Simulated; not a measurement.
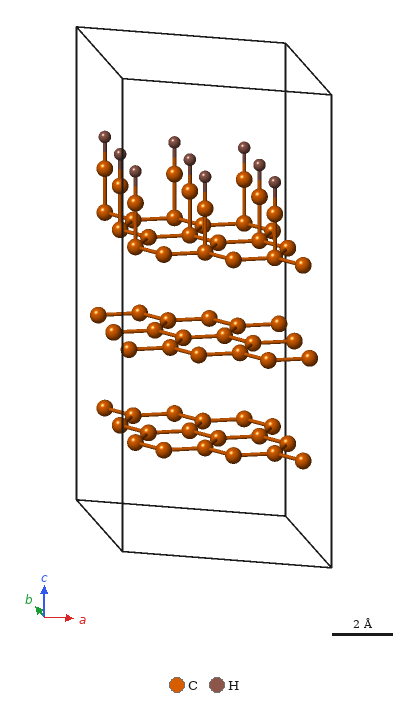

Figure 1. The structure as given in the input (ball-and-stick view of the 3 × 3 repeat of the cell, with the vacuum cut short, seen slightly off an axis).

Run report: C₇H, geometry relaxation (part 1 of 3)

The run: geometry relaxation of C₇H (slab, 8 atoms in the cell). Method and program: DFT PBE+D3(BJ), scalar-relativistic, plane waves, PAW, spin-polarised.

The structure derives from an entry of the Crystallography Open Database. The input holds or restrains some coordinates. It belongs to a series of runs on one base structure; here: CH put at a top C site.

**Input**
```yaml
crystal:
  lattice:
    - [2.4656258772, 0.0, 0.0]
    - [-1.2328129386, 2.1341717661, 0.0]
    - [0.0, 0.0, 26.8842702874]
  atoms:
    - { symbol: C, position: [0.6666996623, 0.3333993245, 0.3161700098] }
    - { symbol: C, position: [0.3333003378, 0.6666006755, 0.3161700098] }
    - { symbol: C, position: [0.1666996622, 0.3333993245, 0.4423454688] }
    - { symbol: C, position: [0.8333003378, 0.6666006755, 0.4423454688] }
    - { symbol: C, position: [0.6666996623, 0.3333993245, 0.5685209278] }
    - { symbol: C, position: [0.3333003378, 0.6666006755, 0.5685209278] }
    - { symbol: C, position: [0.3333003378, 0.6666006755, 0.6250595648], spin: 1.0 }
    - { symbol: H, position: [0.3333003378, 0.6666006755, 0.6659756837] }
basis:
  ecutwfc: 420
kpoints:
  mp_grid: { grid: [12, 12, 1] }
hamiltonian:
  xc: pbe
  dispersion: d3bj
scf:
  occupations: { method: gaussian, width: 0.05 }
output:
  forces: true
  eigenvalues: true
  populations: true
magnetization:
  spin_polarized: true
relax:
  adjacent_minimum: "off"
  f_tol: 0.03
  max_steps: 70
  constraints: [{ sites: [0, 1] }]
efield:
  axis: 3
  dipole_correction: true
  ramp_width: 0.04
```

Hardware: 1 thread of AMD EPYC (Zen 3), 24 GiB of memory available, shared host.

Command:
```bash
dft run input.yaml --threads 1 --pin off --max-ram 2560MiB --backend cpu --events-out ev --progress --plain --runs-dir out
```

**What the program printed**
```
Engine: dft, x86_64-unknown-linux-gnu
Pseudopotentials: kind: paw
Pseudopotential: C, paw, valence charge 4, recommended cutoff 420 eV (normal), C.paw
Pseudopotential: H, paw, valence charge 1, recommended cutoff 420 eV (normal), H.paw
Functional definition: PBE
  parameter kappa = 0.804
  parameter beta = 0.06672455060314922
  exchange = pbe_x(kappa = kappa, mu = beta*pi^2/3)
  correlation = pbe_c(beta = beta)
Crystal: 8 atoms, lattice volume = 141.467 Å³
Basis set: ecut = 420 eV, 2687 PW (Γ), exchange–correlation on 36×36×360 points (8 copies of the dense FFT grid, shifted against one another)
Bands: 23, of which v1, the nominal top of the filled ones, is band 15 counted from 1 (14 counted from 0)
Symmetry: 2 space group operations
k-points: 43 of 144 (time reversal used)
Non-local potential: C, projectors of the file, l = 0: 2, l = 1: 2, l = 2: 1
Non-local potential: H, projectors of the file, l = 0: 2, l = 1: 1
PAW form: soft (Blöchl's): semilocal exchange-correlation on the pseudo side does not see the compensation charge
PAW one-centre angular grid: C, 110 points (default); XC on 64 Gauss nodes
PAW one-centre angular grid: H, 110 points (default); XC on 64 Gauss nodes
Starting moments: Σ|m| = 1 μB on 1 of 8 sites
Initial wavefunctions: pseudopotential atomic-orbital guess
Functional: x = pbe(κ = 0.804, μ = 0.2195149727645171), c = pbe(β = 0.06672455060314922)
SCF iter   1: F=—  HF=-1770.355462 eV  |F-HF|=—  |Δ(HF+E_count)|=         —  Δρ=4.41e-2 (↑4.26e-2 ↓4.41e-2)  dr2=1.60e1  dr2_m=1.18e-1  M=0.494 μB ∫|m|=0.509 μB  β_m=0.30  ethr=3.10e-3  p=-0.000 e·Å  D=-1.47e-6 V/Å  ΔV_dip=0.00 eV  dr2_dipole=3.66e0  V_vac-E_F(+/−)=6.88/6.88 eV  ⟨swp⟩=9.0  Hψ=12564  notcnv=0  defer=27
efield: sawtooth ramp at fractional position 0.9711 (placed from the atoms, in the widest stretch of the axis that holds none; the zero of the levels goes with the place), width 0.0400; the density the first Hamiltonian is built on has a dipole p = -0.000 e·Å; the dipole correction subtracts the counter field D = -1.47e-6 V/Å, which shifts the + side's vacuum level by +0.00 eV against the − side's; the planar-averaged density in the ramp window peaks in size at 1.1e-6 e/Å³
preconditioner: auto → LDOS  [metal: Δε(μ)=0.044 eV  Ē_g=15.961 eV  σ=0.050 eV  W_gap=0.46  n_scr=16 (ndim 8)  ℏωp=16.8 eV  f_vac=0.527  D(μ)=1.76/eV (n_scr^D=12)]
spin=Collinear: LDOS preconditioning applied to the charge; magnetization (m = ρ↑ − ρ↓) channel mixes plain (no charge-response kernel on spin).
SCF iter   2: F=—  HF=-1768.266586 eV  |F-HF|=—  |Δ(HF+E_count)|=    2.09e0  Δρ=2.94e-2 (↑2.77e-2 ↓2.94e-2)  dr2=4.14e0  dr2_m=8.90e-2  M=0.456 μB ∫|m|=0.474 μB  β_m=0.30  ethr=3.10e-3  p=0.007 e·Å  D=8.72e-3 V/Å  ΔV_dip=-0.23 eV  dr2_dipole=1.87e-1  V_vac-E_F(+/−)=5.44/5.68 eV  ⟨swp⟩=2.3  Hψ=4224  notcnv=0  defer=278  κ⁻¹=1.0e0(r=1)
SCF iter   3: F=—  HF=-1767.288814 eV  |F-HF|=—  |Δ(HF+E_count)|=   9.78e-1  Δρ=1.62e-2 (↑1.50e-2 ↓1.62e-2)  dr2=1.18e0  dr2_m=5.99e-2  M=0.374 μB ∫|m|=0.393 μB  β_m=0.30  ethr=3.10e-3  p=-0.003 e·Å  D=-3.41e-3 V/Å  ΔV_dip=0.09 eV  dr2_dipole=1.11e-1  V_vac-E_F(+/−)=4.57/4.47 eV  ⟨swp⟩=2.4  Hψ=3929  notcnv=0  defer=250  κ⁻¹=8.5e-2(r=2)
SCF iter   4: F=—  HF=-1766.998010 eV  |F-HF|=—  |Δ(HF+E_count)|=   2.91e-1  Δρ=7.32e-3 (↑7.32e-3 ↓7.05e-3)  dr2=1.10e-1  dr2_m=4.69e-2  M=0.266 μB ∫|m|=0.289 μB  β_m=0.30  ethr=3.10e-3  p=0.008 e·Å  D=1.07e-2 V/Å  ΔV_dip=-0.29 eV  dr2_dipole=3.85e-2  V_vac-E_F(+/−)=3.55/3.83 eV  ⟨swp⟩=3.4  Hψ=4031  notcnv=0  defer=254  κ⁻¹=1.1e-3(r=3)
SCF iter   5: F=—  HF=-1767.042530 eV  |F-HF|=—  |Δ(HF+E_count)|=   4.45e-2  Δρ=4.99e-3 (↑4.78e-3 ↓4.99e-3)  dr2=1.03e-1  dr2_m=2.62e-2  M=0.287 μB ∫|m|=0.305 μB  β_m=0.30  ethr=3.80e-4  p=0.035 e·Å  D=4.53e-2 V/Å  ΔV_dip=-1.22 eV  dr2_dipole=4.19e-2  V_vac-E_F(+/−)=3.35/4.57 eV  ⟨swp⟩=3.2  Hψ=3324  notcnv=0  defer=256  κ⁻¹=2.3e-4(r=4)
SCF iter   6: F=—  HF=-1767.048677 eV  |F-HF|=—  |Δ(HF+E_count)|=   6.15e-3  Δρ=4.15e-3 (↑3.90e-3 ↓4.15e-3)  dr2=6.46e-2  dr2_m=1.72e-2  M=0.259 μB ∫|m|=0.277 μB  β_m=0.30  ethr=3.55e-4  p=0.028 e·Å  D=3.59e-2 V/Å  ΔV_dip=-0.97 eV  dr2_dipole=2.44e-2  V_vac-E_F(+/−)=3.35/4.31 eV  ⟨swp⟩=1.7  Hψ=1975  notcnv=0  defer=256  κ⁻¹=1.6e-4(r=5)
SCF iter   7: F=—  HF=-1767.061302 eV  |F-HF|=—  |Δ(HF+E_count)|=   1.26e-2  Δρ=3.16e-3 (↑3.16e-3 ↓3.16e-3)  dr2=6.07e-3  dr2_m=1.23e-2  M=0.221 μB ∫|m|=0.240 μB  β_m=0.30  ethr=2.23e-4  p=0.022 e·Å  D=2.84e-2 V/Å  ΔV_dip=-0.76 eV  dr2_dipole=1.56e-3  V_vac-E_F(+/−)=3.33/4.09 eV  ⟨swp⟩=2.8  Hψ=3034  notcnv=0  defer=264  κ⁻¹=1.6e-5(r=6)
SCF iter   8: F=—  HF=-1767.067997 eV  |F-HF|=—  |Δ(HF+E_count)|=   6.69e-3  Δρ=2.80e-3 (↑2.50e-3 ↓2.80e-3)  dr2=1.97e-2  dr2_m=8.59e-3  M=0.193 μB ∫|m|=0.212 μB  β_m=0.70  ethr=2.09e-5  p=0.029 e·Å  D=3.70e-2 V/Å  ΔV_dip=-0.99 eV  dr2_dipole=9.13e-3  V_vac-E_F(+/−)=3.29/4.28 eV  ⟨swp⟩=2.6  Hψ=2779  notcnv=0  defer=265
Mixer restart at iter 8: flushing history
spin-set hold released at iteration 8 (site moments contracting): the magnetisation degrees of freedom join the quasi-Newton model from the next iteration; the mixer history was flushed
SCF iter   9: F=—  HF=-1767.076009 eV  |F-HF|=—  |Δ(HF+E_count)|=   8.01e-3  Δρ=1.94e-3 (↑1.59e-3 ↓1.94e-3)  dr2=8.45e-3  dr2_m=3.71e-3  M=0.135 μB ∫|m|=0.153 μB  β_m=0.57  ethr=2.09e-5  p=0.028 e·Å  D=3.62e-2 V/Å  ΔV_dip=-0.97 eV  dr2_dipole=3.30e-3  V_vac-E_F(+/−)=3.28/4.26 eV  ⟨swp⟩=1.8  Hψ=2843  notcnv=0  defer=265
density mixer auto → msr1: a metal under ldos (density of states about μ 0.62 of a free-electron gas's, 16 screened modes)
SCF iter  10: F=—  HF=-1767.080503 eV  |F-HF|=—  |Δ(HF+E_count)|=   4.49e-3  Δρ=6.33e-4 (↑5.48e-4 ↓6.33e-4)  dr2=2.24e-3  dr2_m=3.73e-4  M=0.085 μB ∫|m|=0.099 μB  β_m=0.63  ethr=2.09e-5  p=0.028 e·Å  D=3.61e-2 V/Å  ΔV_dip=-0.97 eV  dr2_dipole=8.02e-4  V_vac-E_F(+/−)=3.26/4.22 eV  ⟨swp⟩=2.1  Hψ=3597  notcnv=0  defer=260
SCF iter  11: F=—  HF=-1767.080698 eV  |F-HF|=—  |Δ(HF+E_count)|=   1.96e-4  Δρ=4.65e-4 (↑4.43e-4 ↓4.65e-4)  dr2=8.92e-4  dr2_m=2.35e-4  M=0.084 μB ∫|m|=0.095 μB  β_m=0.81  ethr=7.73e-6  p=0.028 e·Å  D=3.54e-2 V/Å  ΔV_dip=-0.95 eV  dr2_dipole=3.06e-4  V_vac-E_F(+/−)=3.26/4.21 eV  ⟨swp⟩=1.0  Hψ=1740  notcnv=0  defer=260
SCF iter  12: F=—  HF=-1767.080989 eV  |F-HF|=—  |Δ(HF+E_count)|=   2.91e-4  Δρ=9.03e-5 (↑5.38e-5 ↓9.03e-5)  dr2=1.44e-4  dr2_m=2.87e-6  M=0.087 μB ∫|m|=0.094 μB  β_m=0.77  ethr=3.08e-6  p=0.027 e·Å  D=3.42e-2 V/Å  ΔV_dip=-0.92 eV  dr2_dipole=3.26e-5  V_vac-E_F(+/−)=3.26/4.18 eV  ⟨swp⟩=2.3  Hψ=2599  notcnv=0  defer=260
SCF iter  13: F=—  HF=-1767.080982 eV  |F-HF|=—  |Δ(HF+E_count)|=   7.21e-6  Δρ=4.73e-5 (↑4.73e-5 ↓3.82e-5)  dr2=2.95e-5  dr2_m=1.56e-6  M=0.086 μB ∫|m|=0.092 μB  β_m=0.80  ethr=4.98e-7  p=0.027 e·Å  D=3.41e-2 V/Å  ΔV_dip=-0.92 eV  dr2_dipole=1.10e-5  V_vac-E_F(+/−)=3.26/4.18 eV  ⟨swp⟩=2.2  Hψ=2373  notcnv=0  defer=260
SCF iter  14: F=—  HF=-1767.080981 eV  |F-HF|=—  |Δ(HF+E_count)|=   1.27e-6  Δρ=3.32e-5 (↑3.20e-5 ↓3.32e-5)  dr2=4.23e-6  dr2_m=9.26e-7  M=0.085 μB ∫|m|=0.091 μB  β_m=0.69  ethr=7.76e-8  p=0.026 e·Å  D=3.37e-2 V/Å  ΔV_dip=-0.91 eV  dr2_dipole=1.12e-9  V_vac-E_F(+/−)=3.26/4.17 eV  ⟨swp⟩=16.9  Hψ=13485  notcnv=0
SCF iter  15: F=—  HF=-1767.080981 eV  |F-HF|=—  |Δ(HF+E_count)|=   6.99e-9  Δρ=1.77e-5 (↑1.41e-5 ↓1.77e-5)  dr2=3.15e-7  dr2_m=2.75e-7  M=0.086 μB ∫|m|=0.092 μB  β_m=0.70  ethr=1.46e-8  p=0.026 e·Å  D=3.38e-2 V/Å  ΔV_dip=-0.91 eV  dr2_dipole=1.03e-8  V_vac-E_F(+/−)=3.26/4.17 eV  ⟨swp⟩=7.0  Hψ=7736  notcnv=0
SCF iter  16: F=—  HF=-1767.080981 eV  |F-HF|=—  |Δ(HF+E_count)|=   7.11e-7  Δρ=6.34e-6 (↑6.34e-6 ↓4.31e-6)  dr2=1.48e-7  dr2_m=3.25e-8  M=0.086 μB ∫|m|=0.093 μB  β_m=0.77  ethr=1.09e-9  p=0.026 e·Å  D=3.38e-2 V/Å  ΔV_dip=-0.91 eV  dr2_dipole=2.23e-8  V_vac-E_F(+/−)=3.26/4.17 eV  ⟨swp⟩=7.6  Hψ=7982  notcnv=0
SCF iter  17: F=—  HF=-1767.080981 eV  |F-HF|=—  |Δ(HF+E_count)|=   5.11e-8  Δρ=3.28e-6 (↑3.28e-6 ↓2.21e-6)  dr2=6.64e-8  dr2_m=7.19e-9  M=0.087 μB ∫|m|=0.093 μB  β_m=0.88  ethr=5.09e-10  p=0.026 e·Å  D=3.39e-2 V/Å  ΔV_dip=-0.91 eV  dr2_dipole=1.07e-8  V_vac-E_F(+/−)=3.26/4.17 eV  ⟨swp⟩=4.5  Hψ=5546  notcnv=0
SCF iter  18: F=-1767.080981 eV  HF=-1767.080981 eV  |F-HF|=5.51e-9  |Δ(HF+E_count)|=   3.97e-8  Δρ=2.68e-6 (↑2.68e-6 ↓2.00e-6)  dr2=2.86e-8  dr2_m=1.84e-9  M=0.087 μB ∫|m|=0.093 μB  ethr=2.29e-10  p=0.026 e·Å  D=3.39e-2 V/Å  ΔV_dip=-0.91 eV  dr2_dipole=3.46e-10  V_vac-E_F(+/−)=3.26/4.17 eV  ⟨swp⟩=4.5  Hψ=5243  notcnv=0
WARN: dispersion: an atom stands within reach of a switch of its C6 between two reference coordination numbers of its element: through that C6 alone, e_disp changes by 0.025 eV or more while the distances to its neighbours run over a stretch of 0.05 Å that contains this geometry (sites counted from 0 in the run's list of atoms or, in a supercell that it derives, in that cell's: here a list of 8) — site 6 (C): coordination number 3.367 (about 3.02 to 3.71 with every neighbour 0.05 Å farther or nearer), switch near 3.492 between the references 2.999 (weight 0.73) and 3.984 (weight 0.27), e_disp changing by some 0.03 eV. This is how the published method behaves, and the energy and the forces stay consistent. Where you compare this geometry's total energy with another's, compare their components.e_disp too, and, where the geometries are yours to choose, keep both on one side of the switch, which a site's coordination number tells: a relaxation that ends in reach of it can search the other side under relax.adjacent_minimum: search, except where no move that the cell, the constraints and the symmetry allow carries the atom there
SCF 1 converged in 18 iterations: F = -1767.080981 eV  dr2 = 2.86e-8
  greatest PAW one-centre occupation: 0.690 electrons in one spin orbital (limit 2), on the C atom at site 6 (counted from 0), in its partial waves of l = 0
relax step   1: F+E_penalty+E_count = -1767.08098140 eV  Δ(F+E_penalty+E_count) = +0.000e0 eV  max|allowed force component| = 4.081e0 eV/Å  Δτ_max = 0.0000 Å  (18 SCF iters, dr2 threshold 2.25e-5 eV, accepted)
Initial density: handed on by an earlier stage of this run
Starting moments: Σ|m| = 1 μB on 1 of 8 sites; this step starts from the density that it was given
Initial wavefunctions: those handed on with the density
```

Run time: the PBE+D3(BJ) relaxation behind this (8 atoms in its input) took 6.1 min of wall time on one thread of AMD EPYC 7B13 (Zen 3). The machine was shared, and the program was a development build.
